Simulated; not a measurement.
# GaP2H (singlet): correlated methods under varied settings

Aim: run GaP2H (singlet) at one geometry under a spread of methods and options, and see what each costs and gives.

Program: an electronic-structure code, Gaussian basis. Level of theory: the settings change from run to run. These are calculated values, not measurements.

23 further runs of the same task are left out: 5 for a known fault of the program, 7 that didn't finish, 11 set aside as unsound or not needed.

### Step 1. What is computed

The geometry is a PBE0/def2-TZVP stationary point (not a proven minimum). No spin-orbit coupling is included. The filled d shell of Ga may be among the frozen orbitals whatever the setting's name suggests; the logs give the count.

4 atoms, charge 0, spin multiplicity 1.

Atoms are counted from 1 here; the program's logs count them from 0.

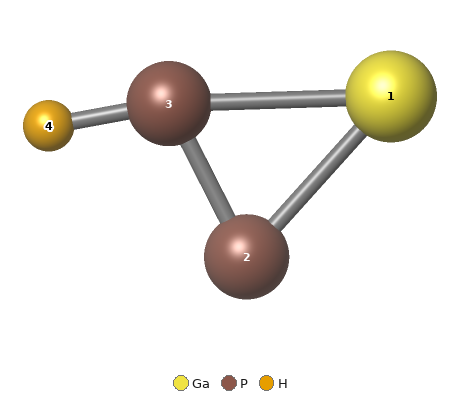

The geometry (gallium yellow, phosphorus brown, hydrogen amber); atoms are numbered from 1 in the order of the file.

### Step 2. CISD/def2-mTZVP

File in.yaml:

```yaml
crystal:
  periodic: [false, false, false]
  atoms:
    - {symbol: Ga, position_ang: [0.000000, -0.076559, 1.127333]}
    - {symbol: P, position_ang: [0.000000, 1.104224, -1.109985]}
    - {symbol: P, position_ang: [0.000000, -0.894896, -1.338266]}
    - {symbol: H, position_ang: [0.000000, -1.136760, -2.747692]}
basis:
  gaussian: {orbitals: def2-mTZVP}
correlation: {active_space: {ras: {orbitals: [7, 0, 52], electrons: 14, max_holes: 2, max_particles: 2}, fixed_orbitals: true}}
output: {forces: true}
```

On the command line:

```
$ dft run in.yaml --threads 1 --pin off --events-out ev --progress --plain --max-ram 2393MiB
```

Log:

```text
Functional definition: HF
  name "HF"
  cite "Fock, Z. Phys. 61, 126 (1930) doi:10.1007/BF01340294"
  parent pbe
  exchange = exact_x
  correlation = 0
713 factors; integrals over basis functions are off by at most 1.4e-3 eV
mean field evaluation 1: about -70892.6533 eV, gradient 1.1e1 eV
mean field evaluation 2: about -70892.6593 eV, gradient 1.1e1 eV
mean field evaluation 4: about -70893.3741 eV, gradient 2.2e0 eV
mean field evaluation 8: about -70893.4026 eV, gradient 5.9e-4 eV
mean field evaluation 16: about -70888.7454 eV, gradient 3.1e-1 eV
mean field -70893.40257216 eV, -2605.2844912528 hartree, gradient 2.3e-6 eV, S^2 0.000000; 1 other end points of the search recorded, 0 dependent functions left out
reference -70893.40257216 eV, -2605.2844912528 hartree; 31, 31 occupied and 52, 52 virtual orbitals, 713 factors
state -70900.59576553 eV, -2605.5488362333 hartree
the calculation of the forces begins
Total energy: -70900.59576553 eV, -2605.5488362333 hartree
Atom 0 at     0.000000    -0.076559     1.127333 Å, force    -0.000000     0.145399     0.283313 eV/Å
Atom 1 at     0.000000     1.104224    -1.109985 Å, force     0.000000     0.186039     0.128604 eV/Å
Atom 2 at     0.000000    -0.894896    -1.338266 Å, force    -0.000000    -0.289191    -0.529456 eV/Å
Atom 3 at     0.000000    -1.136760    -2.747692 Å, force     0.000000    -0.042248     0.117539 eV/Å
Dipole moment:    -0.000000    -0.064577     0.058583 e Å
```

Run time: 8 s. Hardware: 1 thread of Arm Neoverse V2, shared host; peak memory 0.46 GiB.

From the report: 101,125 determinants.

### Step 3. MP2 on UHF/cc-pVDZ

in.yaml, as its differences from that of step 2:

```diff
@@ -8,4 +8,4 @@
 basis:
-  gaussian: {orbitals: def2-mTZVP}
-correlation: {active_space: {ras: {orbitals: [7, 0, 52], electrons: 14, max_holes: 2, max_particles: 2}, fixed_orbitals: true}}
-output: {forces: true}
+  gaussian: {orbitals: cc-pVDZ}
+magnetization: {spin_polarized: true, initial_magnetization: 0}
+correlation: {method: mp2, electrons: valence}
```

Same command.

Log, cut to the lines that bear on the results:

```text
Functional definition: HF
  name "HF"
  cite "Fock, Z. Phys. 61, 126 (1930) doi:10.1007/BF01340294"
  parent pbe
[...]
753 factors; integrals over basis functions are off by at most 1.2e-3 eV
[...]
mean field -70892.74504183 eV, -2605.2603274587 hartree, gradient 2.6e-6 eV, S^2 0.273235; 7 other end points of the search recorded, 0 dependent functions left out
19 core orbitals not correlated: weight in the atoms' cores, before any rotation towards them, 1.000 or more for the frozen orbitals, at most 0.000 for the correlated occupied ones
reference -70892.74504183 eV, -2605.2603274587 hartree; 12, 12 occupied and 37, 37 virtual orbitals, 753 factors
second order -7.74377815 eV of doubles, -0.00000000 eV of singles
Total energy: -70900.48881997 eV, -2605.5449060566 hartree
```

Wall time 4 s (1 thread of Arm Neoverse V2, shared host).

From the report: ⟨S²⟩ of the determinant 0.273 (pure singlet: 0.00).

### Step 4. CCSD(T)/cc-pVDZ

in.yaml, as its differences from that of step 3:

```diff
@@ -10,2 +10,4 @@
 magnetization: {spin_polarized: true, initial_magnetization: 0}
-correlation: {method: mp2, electrons: valence}
+hamiltonian: {xc: {name: B3LYP}}
+correlation: {method: ccsd_t, electrons: outside_noble_gas}
+scf: {lower_state_search: off}
```

The command is unchanged.

Log, cut to the lines that bear on the results:

```text
Functional definition: B3LYP
  name "B3LYP"
  cite "Stephens, Devlin, Chabalowski & Frisch, J. Phys. Chem. 98, 11623 (1994) doi:10.1021/j100096a001"
  cite "Becke, Phys. Rev. A 38, 3098 (1988) doi:10.1103/PhysRevA.38.3098"
  cite "Lee, Yang & Parr, Phys. Rev. B 37, 785 (1988) doi:10.1103/PhysRevB.37.785"
  cite "Vosko, Wilk & Nusair, Can. J. Phys. 58, 1200 (1980) doi:10.1139/p80-159"
[...]
753 factors; integrals over basis functions are off by at most 1.2e-3 eV
[...]
mean field -70972.86425996 eV, -2608.2046544183 hartree, gradient 1.1e-6 eV, S^2 0.000000; 0 other end points of the search recorded, 0 dependent functions left out
24 core orbitals not correlated: weight in the atoms' cores, before any rotation towards them, 0.998 or more for the frozen orbitals, at most 0.001 for the correlated occupied ones
reference -70892.02047091 eV, -2605.2336999686 hartree; 7, 7 occupied and 37, 37 virtual orbitals, 753 factors
second order -8.06128189 eV of doubles, -0.28278415 eV of singles
cycle   1  -8.49098580 eV  change   -1.6e-1 eV  update   1.0e-1
[...]
cycle  11  -8.90516914 eV  change   -6.4e-6 eV  update   6.5e-6
perturbative correction -0.46648686 eV, -0.0171430759 hartree
Total energy: -70901.39212691 eV, -2605.5781019742 hartree
Checks for a lower state left out: stability, starts, cluster_reference, orbital_swaps, neighbouring_geometries, increment
```

Wall time 3.5 s (1 thread of Arm Neoverse V2, shared host).

From the report: ⟨S²⟩ of the determinant 0.000 (pure singlet: 0.00); correlation -9.3717 eV; T1 0.015; largest double amplitude 0.13. The orbitals are Kohn-Sham ones, so correlation energy and T1 don't compare with those on Hartree-Fock orbitals.

### Step 5. MP2 on RHF/STO-3G

File in.yaml:

```yaml
crystal:
  periodic: [false, false, false]
  atoms:
    - {symbol: Ga, position_ang: [0.000000, -0.076559, 1.127333]}
    - {symbol: P, position_ang: [0.000000, 1.104224, -1.109985]}
    - {symbol: P, position_ang: [0.000000, -0.894896, -1.338266]}
    - {symbol: H, position_ang: [0.000000, -1.136760, -2.747692]}
basis:
  gaussian: {orbitals: STO-3G}
magnetization: {spin_polarized: false}
correlation: {method: mp2, electrons: outside_noble_gas}
```

The command is unchanged.

Log, cut to the lines that bear on the results:

```text
Functional definition: HF
  name "HF"
  cite "Fock, Z. Phys. 61, 126 (1930) doi:10.1007/BF01340294"
  parent pbe
[...]
379 factors; integrals over basis functions are off by at most 5.0e-5 eV
[...]
mean field -70073.95599262 eV, -2575.1703848954 hartree, gradient 7.8e-7 eV, S^2 0.000000; 14 other end points of the search recorded, 0 dependent functions left out; unrestricted orbitals would lower it
[...]
unrestricted determinant -70078.86722555 eV, -2575.3508693768 hartree, S^2 1.6882
24 core orbitals not correlated, not the lowest: weight in the atoms' cores, before any rotation towards them, 0.536 or more for the frozen orbitals, at most 0.497 for the correlated occupied ones
reference -70073.95599262 eV, -2575.1703848954 hartree; 7, 7 occupied and 6, 6 virtual orbitals, 379 factors
second order -3.54688269 eV of doubles, -0.00000000 eV of singles
WARN: the method's energy lies above the unrestricted determinant's, so it is not that of the lowest state
Total energy: -70077.50287531 eV, -2575.3007304302 hartree
```

Wall time 3.8 s (1 thread of Arm Neoverse V2, shared host).

The report marks this result as in doubt.

### Step 6. The runs in one table

 † marks a result that the program doubts.

```
                              level         correlated  functions  energy (eV)   time
                    CISD/def2-mTZVP  outside noble gas         83  -70900.5958    8 s
                 MP2 on UHF/cc-pVDZ            valence         68  -70900.4888    4 s
CCSD(T)/cc-pVDZ (on B3LYP orbitals)  outside noble gas         68  -70901.3921  3.5 s
                MP2 on RHF/STO-3G †  outside noble gas         37  -70077.5029  3.8 s
```

### Step 7. What came out

| quantity | value |
| --- | --- |
| runs | 4 |
| quickest | CCSD(T)/cc-pVDZ (on B3LYP orbitals), 3.5 s |
| slowest | CISD/def2-mTZVP, 8 s |

In words: Total energies in different bases, with other cores or another treatment of relativity can't be set against each other. CISD/def2-mTZVP took 2 times as long as CCSD(T)/cc-pVDZ (on B3LYP orbitals); the jobs differ in more than the method.
